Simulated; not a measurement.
# V_N in GaN (P6_3mc), charge −1

Aim: the structure, spin and electronic states of V_N in GaN (P6_3mc) with charge −1. The model is a cell of 72 host atoms with 1 N taken out.

Calculated with an electronic-structure code; plane-wave PAW DFT, r2SCAN; relaxation and single points of a defect supercell at fixed charge in a uniform background.

**1. The structure**

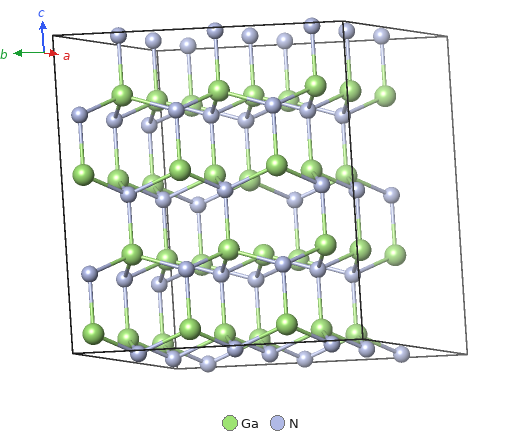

The starting structure, seen from a free direction (gallium green, nitrogen light blue). Some periodic images of atoms are drawn too.

The cell holds 71 atoms: 36 Ga and 35 N. Cell: a = 9.550 Å, b = 9.550 Å, c = 10.368 Å, α = 90.0°, β = 90.0°, γ = 120.0°. It derives from GaN (space group P6_3mc). Nearest the centre at fractional (0.556, 0.444, 0.438): Ga26 at 1.95 Å, Ga57 at 1.95 Å, Ga34 at 1.95 Å, Ga33 at 1.95 Å, N59 at 3.18 Å, N28 at 3.18 Å, N35 at 3.18 Å, N32 at 3.18 Å. The cell carries charge −1.

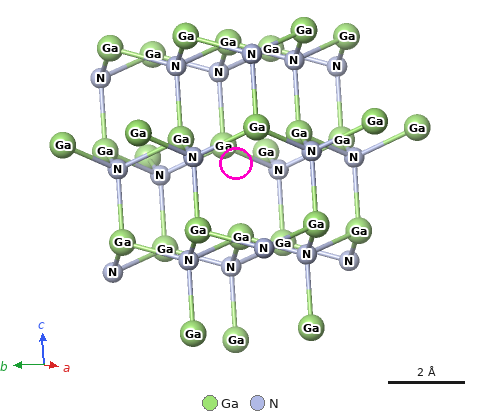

The atoms within 5 Å of the centre. A ring marks the centre wherever it is empty.

Structure file:

```xyz
71
Lattice="9.5498 0.0000 0.0000 -4.7749 8.2704 0.0000 0.0000 0.0000 10.3677" Properties=species:S:1:pos:R:3 pbc="T T T"
Ga    1.5916    0.9189    2.5873
Ga    0.0000    1.8379    5.1792
N     1.5916    0.9189    4.5405
N     0.0000    1.8379    1.9486
Ga    1.5916    0.9189    7.7711
Ga    0.0000    1.8379   10.3630
N     1.5916    0.9189    9.7243
N     0.0000    1.8379    7.1324
Ga    0.0000    3.6757    2.5873
Ga   -1.5916    4.5947    5.1792
N     0.0000    3.6757    4.5405
N    -1.5916    4.5947    1.9486
Ga    0.0000    3.6757    7.7711
Ga   -1.5916    4.5947   10.3630
N     0.0000    3.6757    9.7243
N    -1.5916    4.5947    7.1324
Ga   -1.5916    6.4325    2.5873
Ga   -3.1833    7.3515    5.1792
N    -1.5916    6.4325    4.5405
N    -3.1833    7.3515    1.9486
Ga   -1.5916    6.4325    7.7711
Ga   -3.1833    7.3515   10.3630
N    -1.5916    6.4325    9.7243
N    -3.1833    7.3515    7.1324
Ga    4.7749    0.9189    2.5873
Ga    3.1833    1.8379    5.1792
N     4.7749    0.9189    4.5405
N     3.1833    1.8379    1.9486
Ga    4.7749    0.9189    7.7711
Ga    3.1833    1.8379   10.3630
N     4.7749    0.9189    9.7243
N     3.1833    1.8379    7.1324
Ga    3.1833    3.6757    2.5873
Ga    1.5916    4.5947    5.1792
N     1.5916    4.5947    1.9486
Ga    3.1833    3.6757    7.7711
Ga    1.5916    4.5947   10.3630
N     3.1833    3.6757    9.7243
N     1.5916    4.5947    7.1324
Ga    1.5916    6.4325    2.5873
Ga    0.0000    7.3515    5.1792
N     1.5916    6.4325    4.5405
N     0.0000    7.3515    1.9486
Ga    1.5916    6.4325    7.7711
Ga    0.0000    7.3515   10.3630
N     1.5916    6.4325    9.7243
N     0.0000    7.3515    7.1324
Ga    7.9582    0.9189    2.5873
Ga    6.3665    1.8379    5.1792
N     7.9582    0.9189    4.5405
N     6.3665    1.8379    1.9486
Ga    7.9582    0.9189    7.7711
Ga    6.3665    1.8379   10.3630
N     7.9582    0.9189    9.7243
N     6.3665    1.8379    7.1324
Ga    6.3665    3.6757    2.5873
Ga    4.7749    4.5947    5.1792
N     6.3665    3.6757    4.5405
N     4.7749    4.5947    1.9486
Ga    6.3665    3.6757    7.7711
Ga    4.7749    4.5947   10.3630
N     6.3665    3.6757    9.7243
N     4.7749    4.5947    7.1324
Ga    4.7749    6.4325    2.5873
Ga    3.1833    7.3515    5.1792
N     4.7749    6.4325    4.5405
N     3.1833    7.3515    1.9486
Ga    4.7749    6.4325    7.7711
Ga    3.1833    7.3515   10.3630
N     4.7749    6.4325    9.7243
N     3.1833    7.3515    7.1324
```

Screening for the image-charge correction: ε∞ = (5.83, 5.83, 6.02), ε0 = (10.10, 10.10, 11.19), computed on the host (DFPT, PBEsol, on the r2SCAN cell), and a cell off the functional's own equilibrium shifts the ionic part.

The cell's shortest repeat is 9.5 Å.

**2. Relaxing the atoms, r2SCAN**

Random displacements of about 0.05 Å break the site symmetry at the start, so that the relaxation can reach a distorted minimum if there is one. Forces are taken at one point at (¼, ¼, ¼). The cell holds 1 electron more than the neutral one, with a uniform background that keeps it neutral on the whole.

File qm1.relax/input.yaml:

```yaml
crystal:
  lattice:
    - [9.54981763, 0.0, 0.0]
    - [-4.77490882, 8.27038467, 0.0]
    - [0.0, 0.0, 10.36766323]
  atoms:
    - { symbol: Ga, position: [0.22222222, 0.11111111, 0.24955312] }
    - { symbol: Ga, position: [0.11111111, 0.22222222, 0.49955312] }
    - { symbol: "N", position: [0.22222222, 0.11111111, 0.43794688] }
    - { symbol: "N", position: [0.11111111, 0.22222222, 0.18794688] }
    - { symbol: Ga, position: [0.22222222, 0.11111111, 0.74955312] }
    - { symbol: Ga, position: [0.11111111, 0.22222222, 0.99955312] }
    - { symbol: "N", position: [0.22222222, 0.11111111, 0.93794688] }
    - { symbol: "N", position: [0.11111111, 0.22222222, 0.68794688] }
    - { symbol: Ga, position: [0.22222222, 0.44444444, 0.24955312] }
    - { symbol: Ga, position: [0.11111111, 0.55555556, 0.49955312] }
    - { symbol: "N", position: [0.22222222, 0.44444444, 0.43794688] }
    - { symbol: "N", position: [0.11111111, 0.55555556, 0.18794688] }
    - { symbol: Ga, position: [0.22222222, 0.44444444, 0.74955312] }
    - { symbol: Ga, position: [0.11111111, 0.55555556, 0.99955312] }
    - { symbol: "N", position: [0.22222222, 0.44444444, 0.93794688] }
    - { symbol: "N", position: [0.11111111, 0.55555556, 0.68794688] }
    - { symbol: Ga, position: [0.22222222, 0.77777778, 0.24955312] }
    - { symbol: Ga, position: [0.11111111, 0.88888889, 0.49955312] }
    - { symbol: "N", position: [0.22222222, 0.77777778, 0.43794688] }
    - { symbol: "N", position: [0.11111111, 0.88888889, 0.18794688] }
    - { symbol: Ga, position: [0.22222222, 0.77777778, 0.74955312] }
    - { symbol: Ga, position: [0.11111111, 0.88888889, 0.99955312] }
    - { symbol: "N", position: [0.22222222, 0.77777778, 0.93794688] }
    - { symbol: "N", position: [0.11111111, 0.88888889, 0.68794688] }
    - { symbol: Ga, position: [0.55555556, 0.11111111, 0.24955312] }
    - { symbol: Ga, position: [0.44444444, 0.22222222, 0.49955312] }
    - { symbol: "N", position: [0.55555556, 0.11111111, 0.43794688] }
    - { symbol: "N", position: [0.44444444, 0.22222222, 0.18794688] }
    - { symbol: Ga, position: [0.55555556, 0.11111111, 0.74955312] }
    - { symbol: Ga, position: [0.44444444, 0.22222222, 0.99955312] }
    - { symbol: "N", position: [0.55555556, 0.11111111, 0.93794688] }
    - { symbol: "N", position: [0.44444444, 0.22222222, 0.68794688] }
    - { symbol: Ga, position: [0.55555556, 0.44444444, 0.24955312] }
    - { symbol: Ga, position: [0.44444444, 0.55555556, 0.49955312] }
    - { symbol: "N", position: [0.44444444, 0.55555556, 0.18794688] }
    - { symbol: Ga, position: [0.55555556, 0.44444444, 0.74955312] }
    - { symbol: Ga, position: [0.44444444, 0.55555556, 0.99955312] }
    - { symbol: "N", position: [0.55555556, 0.44444444, 0.93794688] }
    - { symbol: "N", position: [0.44444444, 0.55555556, 0.68794688] }
    - { symbol: Ga, position: [0.55555556, 0.77777778, 0.24955312] }
    - { symbol: Ga, position: [0.44444444, 0.88888889, 0.49955312] }
    - { symbol: "N", position: [0.55555556, 0.77777778, 0.43794688] }
    - { symbol: "N", position: [0.44444444, 0.88888889, 0.18794688] }
    - { symbol: Ga, position: [0.55555556, 0.77777778, 0.74955312] }
    - { symbol: Ga, position: [0.44444444, 0.88888889, 0.99955312] }
    - { symbol: "N", position: [0.55555556, 0.77777778, 0.93794688] }
    - { symbol: "N", position: [0.44444444, 0.88888889, 0.68794688] }
    - { symbol: Ga, position: [0.88888889, 0.11111111, 0.24955312] }
    - { symbol: Ga, position: [0.77777778, 0.22222222, 0.49955312] }
    - { symbol: "N", position: [0.88888889, 0.11111111, 0.43794688] }
    - { symbol: "N", position: [0.77777778, 0.22222222, 0.18794688] }
    - { symbol: Ga, position: [0.88888889, 0.11111111, 0.74955312] }
    - { symbol: Ga, position: [0.77777778, 0.22222222, 0.99955312] }
    - { symbol: "N", position: [0.88888889, 0.11111111, 0.93794688] }
    - { symbol: "N", position: [0.77777778, 0.22222222, 0.68794688] }
    - { symbol: Ga, position: [0.88888889, 0.44444444, 0.24955312] }
    - { symbol: Ga, position: [0.77777778, 0.55555556, 0.49955312] }
    - { symbol: "N", position: [0.88888889, 0.44444444, 0.43794688] }
    - { symbol: "N", position: [0.77777778, 0.55555556, 0.18794688] }
    - { symbol: Ga, position: [0.88888889, 0.44444444, 0.74955312] }
    - { symbol: Ga, position: [0.77777778, 0.55555556, 0.99955312] }
    - { symbol: "N", position: [0.88888889, 0.44444444, 0.93794688] }
    - { symbol: "N", position: [0.77777778, 0.55555556, 0.68794688] }
    - { symbol: Ga, position: [0.88888889, 0.77777778, 0.24955312] }
    - { symbol: Ga, position: [0.77777778, 0.88888889, 0.49955312] }
    - { symbol: "N", position: [0.88888889, 0.77777778, 0.43794688] }
    - { symbol: "N", position: [0.77777778, 0.88888889, 0.18794688] }
    - { symbol: Ga, position: [0.88888889, 0.77777778, 0.74955312] }
    - { symbol: Ga, position: [0.77777778, 0.88888889, 0.99955312] }
    - { symbol: "N", position: [0.88888889, 0.77777778, 0.93794688] }
    - { symbol: "N", position: [0.77777778, 0.88888889, 0.68794688] }
  host:
    repeats: [3, 3, 2]
    atoms:
      - { symbol: Ga, position: [0.66666667, 0.33333333, 0.49910624] }
      - { symbol: Ga, position: [0.33333333, 0.66666667, 0.99910624] }
      - { symbol: "N", position: [0.66666667, 0.33333333, 0.87589376] }
      - { symbol: "N", position: [0.33333333, 0.66666667, 0.37589376] }
total_charge: -1
basis:
  ecutwfc: 500
  xc_grid: 2
hamiltonian:
  xc: r2scan
  pseudopotentials: { kind: paw, paw: { folder: soft_1 } }
kpoints:
  mp_grid: { grid: [1, 1, 1], shift: [0.25, 0.25, 0.25] }
scf:
  occupations: { method: fixed }
  max_iter: 100
output:
  forces: true
  charged_corrections:
    epsilon: [5.83, 5.83, 6.02]
    static_epsilon: [10.1, 10.1, 11.19]
    defect_position: [0.555556, 0.444444, 0.437947]
relax:
  f_tol: 0.02
  max_steps: 80
  random_displacement: { amplitude: 0.05, seed: 2137 }
checkpoint:
  write: "../qm1.relax.run"
  compress: false
  write_wavefunctions: true
  write_every: 100000
```

Launch:

```sh
$ dft run input.yaml --threads 8 --pin off --max-ram 15073MiB --backend cpu --events-out ev --progress --plain --runs-dir out
```

Numbers of over 12 decimals in the logs are rounded to 6 here.

The program printed:

```text
[... repeated set-up lines and file paths are left out, and long positions are rounded to six places ...]
Engine: dft, aarch64-unknown-linux-gnu
Pseudopotentials: kind: paw
Pseudopotential: Ga, paw, valence charge 13, recommended cutoff 500 eV (meta_gga), soft_1/Ga.paw
Pseudopotential: N, paw, valence charge 5, recommended cutoff 500 eV (meta_gga), soft_1/N.paw
Functional definition: r2SCAN
  parameter k0 = 0.174
  parameter k1 = 0.065
  parameter a1 = 4.9479
  exchange = r2scan_x(k0 = k0, k1 = k1, a1 = a1)
  correlation = r2scan_c
Crystal: 71 atoms, lattice volume = 818.845 Å³
Basis set: ecut = 500 eV, 20899 PW (Γ), exchange–correlation on 144×144×160 points (8 copies of the dense FFT grid, shifted against one another)
Bands: 393, of which v1, the nominal top of the filled ones, is band 322 counted from 1 (321 counted from 0)
Symmetry: 1 space group operations
k-points: 1
Non-local potential: Ga, projectors of the file, l = 0: 2, l = 1: 2, l = 2: 3, l = 3: 1
Non-local potential: N, projectors of the file, l = 0: 2, l = 1: 2, l = 2: 1
PAW form: soft (Blöchl's): semilocal exchange-correlation on the pseudo side does not see the compensation charge
PAW frozen core: Ga, regenerated for the run's functional (the file was generated under x = pbe(κ = 0.804, μ = 0.219515), c = pbe(β = 0.066725))
PAW frozen core: N, regenerated for the run's functional (the file was generated under x = pbe(κ = 0.804, μ = 0.219515), c = pbe(β = 0.066725))
PAW one-centre angular grid: Ga, 590 points (default); XC on 160 Gauss nodes
PAW one-centre angular grid: N, 302 points (default); XC on 160 Gauss nodes
Initial density: superposition of atomic densities (chi_scale 0.1, normalization cell, long waves kept (reshape's long-wave potential 0.27 eV rms))
Initial wavefunctions: pseudopotential atomic-orbital guess
Functional: x = r2scan, c = r2scan; τ floored in thin density (d = 2e-4 eV/Å³)
SCF iter   1: F=—  HF=-149962.210389 eV  |F-HF|=—  |Δ(HF+E_count)|=         —  Δρ=1.08e-1  dr2=8.22e1  dr2_τ=9.89e0  ethr=3.10e-3  ⟨swp⟩=4.0  Hψ=1031  notcnv=0  defer=65
preconditioner: auto → Resta (q_TF=auto, 2.621 Å⁻¹)  ε∞=4.5  [insulator: Δε(μ)=0.375 eV  Ē_g=17.667 eV  n_scr=236 (ndim 8)  ℏωp=32.9 eV  f_vac=0.000  ε∞_Penn≈4.5]
SCF iter   2: F=—  HF=-149946.425752 eV  |F-HF|=—  |Δ(HF+E_count)|=    1.58e1  Δρ=4.91e-2  dr2=1.18e1  dr2_τ=1.25e0  ethr=3.10e-3  ⟨swp⟩=2.0  Hψ=760  notcnv=0  defer=68
SCF iter   3: F=—  HF=-149947.863754 eV  |F-HF|=—  |Δ(HF+E_count)|=    1.44e0  Δρ=1.72e-2  dr2=1.86e0  dr2_τ=1.33e-1  ethr=1.84e-3  ⟨swp⟩=2.0  Hψ=334  notcnv=0  defer=69
SCF iter   4: F=—  HF=-149947.832299 eV  |F-HF|=—  |Δ(HF+E_count)|=   3.15e-2  Δρ=3.27e-3  dr2=8.12e-2  dr2_τ=4.99e-3  ethr=2.89e-4  ⟨swp⟩=3.0  Hψ=754  notcnv=0  defer=69
SCF iter   5: F=—  HF=-149947.863151 eV  |F-HF|=—  |Δ(HF+E_count)|=   3.09e-2  Δρ=2.43e-3  dr2=3.18e-2  dr2_τ=1.33e-3  ethr=1.26e-5  ⟨swp⟩=3.0  Hψ=654  notcnv=0  defer=69
SCF iter   6: F=—  HF=-149947.850918 eV  |F-HF|=—  |Δ(HF+E_count)|=   1.22e-2  Δρ=4.42e-4  dr2=2.18e-3  dr2_τ=6.32e-5  ethr=4.94e-6  ⟨swp⟩=2.0  Hψ=652  notcnv=0  defer=69
SCF iter   7: F=—  HF=-149947.851494 eV  |F-HF|=—  |Δ(HF+E_count)|=   5.76e-4  Δρ=2.33e-4  dr2=8.01e-4  dr2_τ=4.18e-5  ethr=3.39e-7  ⟨swp⟩=2.0  Hψ=691  notcnv=0  defer=69
SCF iter   8: F=—  HF=-149947.851411 eV  |F-HF|=—  |Δ(HF+E_count)|=   8.29e-5  Δρ=7.24e-5  dr2=3.91e-5  dr2_τ=2.24e-6  ethr=1.24e-7  ⟨swp⟩=2.0  Hψ=625  notcnv=0  defer=69
SCF iter   9: F=—  HF=-149947.851445 eV  |F-HF|=—  |Δ(HF+E_count)|=   3.31e-5  Δρ=3.82e-5  dr2=1.19e-5  dr2_τ=1.20e-6  ethr=1.55e-9  ⟨swp⟩=4.0  Hψ=1281  notcnv=0
SCF iter  10: F=-149947.851442 eV  HF=-149947.851445 eV  |F-HF|=3.46e-6  |Δ(HF+E_count)|=   6.09e-7  Δρ=1.99e-5  dr2=3.80e-6  dr2_τ=5.12e-7  ethr=1.55e-9  ⟨swp⟩=4.0  Hψ=1201  notcnv=0
SCF 1 converged in 10 iterations: F = -149947.851442 eV  dr2 = 3.80e-6
  greatest PAW one-centre occupation: 0.994 electrons in one spin orbital (limit 2), on the Ga atom at site 12 (counted from 0), in its partial waves of l = 2
relax step   1: F+E_penalty+E_count = -149947.85144177 eV  Δ(F+E_penalty+E_count) = +0.000e0 eV  max|allowed force component| = 1.814e0 eV/Å  Δτ_max = 0.0000 Å  (10 SCF iters, dr2 threshold 1.00e-5 eV, accepted)
[... the SCF cycles and remarks between the steps are left out from here to the last step ...]
relax step   2: F+E_penalty+E_count = -149949.84570243 eV  Δ(F+E_penalty+E_count) = -1.994e0 eV  max|allowed force component| = 1.148e0 eV/Å  Δτ_max = 0.1936 Å  (6 SCF iters, dr2 threshold 1.00e-4 eV, accepted)
relax step   3: F+E_penalty+E_count = -149950.48478119 eV  Δ(F+E_penalty+E_count) = -6.391e-1 eV  max|allowed force component| = 6.128e-1 eV/Å  Δτ_max = 0.1949 Å  (6 SCF iters, dr2 threshold 8.24e-5 eV, accepted)
relax step   4: F+E_penalty+E_count = -149950.66464916 eV  Δ(F+E_penalty+E_count) = -1.799e-1 eV  max|allowed force component| = 1.442e-1 eV/Å  Δτ_max = 0.0785 Å  (6 SCF iters, dr2 threshold 1.00e-4 eV, accepted)
relax step   5: F+E_penalty+E_count = -149950.67566290 eV  Δ(F+E_penalty+E_count) = -1.101e-2 eV  max|allowed force component| = 8.623e-2 eV/Å  Δτ_max = 0.0149 Å  (6 SCF iters, dr2 threshold 1.30e-6 eV, accepted)
relax step   6: F+E_penalty+E_count = -149950.67715592 eV  Δ(F+E_penalty+E_count) = -1.493e-3 eV  max|allowed force component| = 1.715e-2 eV/Å  Δτ_max = 0.0103 Å  (6 SCF iters, dr2 threshold 4.65e-7 eV, accepted)
iter 1 solved again at ethr=8.94e-12 eV; its pass at ethr=3.10e-3 eV (dr2=5.76e-8 eV) is discarded
SCF iter   1: F=—  HF=-149950.677156 eV  |F-HF|=—  |Δ(HF+E_count)|=         —  Δρ=2.90e-6  dr2=5.76e-8  dr2_τ=3.21e-9  ethr=8.94e-12  ⟨swp⟩=1.0  Hψ=999  notcnv=0  defer=63
SCF iter   2: F=-149950.677156 eV  HF=-149950.677156 eV  |F-HF|=1.05e-8  |Δ(HF+E_count)|=  6.11e-10  Δρ=1.58e-6  dr2=1.71e-8  dr2_τ=5.15e-10  ethr=8.94e-12  ⟨swp⟩=4.0  Hψ=1206  notcnv=0
SCF 7 converged in 2 iterations: F = -149950.677156 eV  dr2 = 1.71e-8
relax step   7: F+E_penalty+E_count = -149950.67715596 eV  Δ(F+E_penalty+E_count) = -4.531e-8 eV  max|allowed force component| = 1.715e-2 eV/Å  Δτ_max = 0.0000 Å  (2 SCF iters, accepted)
NSCF: frozen V_eff on 1 k-points
the band table was solved once a step of the walk had ended and its energy, with any forces and stress, was formed, with the checks that follow a solve (1481 applications of the Hamiltonian). They found nothing against the state; [...]
iter 1 solved again at ethr=2.65e-12 eV; its pass at ethr=3.10e-3 eV (dr2=1.71e-8 eV) is discarded
SCF iter   1: F=—  HF=-149950.677156 eV  |F-HF|=—  |Δ(HF+E_count)|=         —  Δρ=1.57e-6  dr2=1.71e-8  dr2_τ=5.15e-10  ethr=2.65e-12  ⟨swp⟩=2.0  Hψ=1404  notcnv=0
SCF iter   2: F=-149950.677156 eV  HF=-149950.677156 eV  |F-HF|=4.92e-9  |Δ(HF+E_count)|=   8.41e-9  Δρ=1.04e-6  dr2=7.78e-9  dr2_τ=1.07e-10  ethr=2.65e-12  ⟨swp⟩=3.0  Hψ=1013  notcnv=0
SCF 8 converged in 2 iterations: F = -149950.677156 eV  dr2 = 7.78e-9
NSCF: frozen V_eff on 1 k-points
the band table was solved once a step of the walk had ended and its energy, with any forces and stress, was formed, with the checks that follow a solve (1098 applications of the Hamiltonian). They found nothing against the state; [...]
SCF converged after 2 iterations
Free energy (F): -149950.677156 eV
Harris-Foulkes:  -149950.677156 eV  (|F-HF|=4.92e-9)
Internal energy: -149950.677156 eV  (E = F + TS)
E sigma→0 (E₀):  -149950.677156 eV
Fermi energy:    11.231854 eV
--- Per-component energies (eV) ---
  E_band       = -607.324605
  E_kinetic    = 8535.081741
  E_local      = -50995.180082  (includes V_loc(G=0)·N_el)
  E_nonlocal   = -1951.379501
  E_hartree    = 32367.242764
  E_xc         = -4121.753067
  E_vxc        = -4971.884609  (∫ρ·V_xc dr)
  E_paw        = -76947.142944  (= ΣΔE_a)
  E_vpaw       = -16229.608454  (= ΣTr[D̂ρ^β])
  E_aug_tail   = 0.000860  (compensation charges beyond the density's cutoff)
  E_vtau       = 271.160493  (kinetic-family band-sum trace: ∫τ·v_τ [+ j·A + Jᵃ·Aᵃ] dr)
  E_ewald      = -56813.001807
  E_core_change = -24.545120  (= ΣΔE_core)
  E_smearing   = -0.000000  (= −TS)
  E_closure    = 0.000000  (closes the sum)
  E_deformation_potential = -17.959546  (in the stress; not in F)
  Σ components = -149950.677156   (vs F -149950.677156, Δ=0.00e0)
--- Forces (eV/Å), atoms counted from 1 ---
  atom   1  Ga    -0.00018057    -0.00424738    -0.00141843
  atom   2  Ga     0.00004202     0.00521958     0.00159906
  [... 23 atoms left out ...]
  atom  26  Ga    -0.00646503    -0.00441140     0.00193263
  [... 1 atom left out ...]
  atom  28  N      0.00228735     0.00687705     0.01413592
  [... 3 atoms left out ...]
  atom  32  N     -0.00026872     0.00084917     0.00136229
  atom  33  Ga     0.00364608     0.00101491    -0.00895849
  atom  34  Ga     0.01601608     0.00533642     0.00157233
  atom  35  N     -0.00476029    -0.00483198     0.00007755
  [... 3 atoms left out ...]
  atom  39  N      0.00477233    -0.00367609    -0.00570720
  [... 17 atoms left out ...]
  atom  57  Ga     0.00608796     0.00453544     0.00079600
  [... 1 atom left out ...]
  atom  59  N     -0.00692405    -0.00798262     0.00215059
  [... 3 atoms left out ...]
  atom  63  N      0.00052031    -0.00168176     0.00240335
  [... 8 atoms left out ...]
  max |Σ_I F_I| component: 5.15e-4 eV/Å
--- Charged-cell corrections in eV (Makov–Payne, q = -1.000 e, ε = [10.100, 10.100, 11.190]) ---
  F (periodic)     = -149950.677156  (uncorrected; the corrections below are reported, never added to it)
  E_corr1          = +0.209877  (monopole, q²α_M/2ε̄L, of the cell on which ε is isotropic)
  F Makov-Payne    = -149950.467279  (F + E_corr1; no measured alignment; for a localised charge, not one spread in a band: unchecked)
  no potential alignment in this run, which stands beside a crystal: run the host's input off dft write-host-input, and read the two finished runs by dft place-levels (neither reads a slab, a wire or a sheet, whose cell leaves a vacuum)
--- Band table (eV) ---
  k-point 0: bands = ["-7.2083", "-7.0142", "-6.9655", "-6.9098", [... 385 left out ...] "18.4516", "18.5082", "18.6691", "18.7119"]
--- Relaxed structure (7 steps of the walk, 7 accepted, 0 SCFs on fresh bases) ---
  F+E_penalty+E_count = -149950.67715596 eV   max|allowed force component| = 1.715e-2 eV/Å
  atoms:
    - { symbol: Ga, position: [0.217941, 0.104170, 0.247377] }
    - { symbol: Ga, position: [0.117407, 0.227864, 0.498083] }
    [... 23 atoms left out ...]
    - { symbol: Ga, position: [0.450097, 0.236630, 0.473362] }
    [... 1 atom left out ...]
    - { symbol: N, position: [0.435362, 0.203017, 0.176932] }
    [... 3 atoms left out ...]
    - { symbol: N, position: [0.448659, 0.229636, 0.675140] }
    - { symbol: Ga, position: [0.539415, 0.416409, 0.262413] }
    - { symbol: Ga, position: [0.478864, 0.567992, 0.504997] }
    - { symbol: N, position: [0.446860, 0.549088, 0.191894] }
    [... 3 atoms left out ...]
    - { symbol: N, position: [0.446078, 0.559011, 0.693838] }
    [... 17 atoms left out ...]
    - { symbol: Ga, position: [0.758533, 0.569188, 0.506615] }
    [... 1 atom left out ...]
    - { symbol: N, position: [0.767483, 0.547948, 0.193539] }
    [... 3 atoms left out ...]
    - { symbol: N, position: [0.782787, 0.559603, 0.695447] }
    [... 8 atoms left out ...]
```

Run time: 1.7 min. Hardware: 8 threads of Arm Neoverse V2, shared host; peak memory 2.7 GiB.

[end of part 1 of 2]

[Logs are printed without paths, hosts, clocks, repeated set-up lines and the standing remarks that a program may print on its own settings, such as how far it seeks lower states.]

[Hosts, paths, dates, database ids (printed as entryN), source tags and the programs' standing remarks are cut or masked in the printed files.]

[A defect's name tells the site on which it was built; relaxed atoms can leave that site.]

[For some hosts the program warned that the k-mesh of the response run may be too coarse for force constants and the static dielectric constant; such warnings are not shown here.]
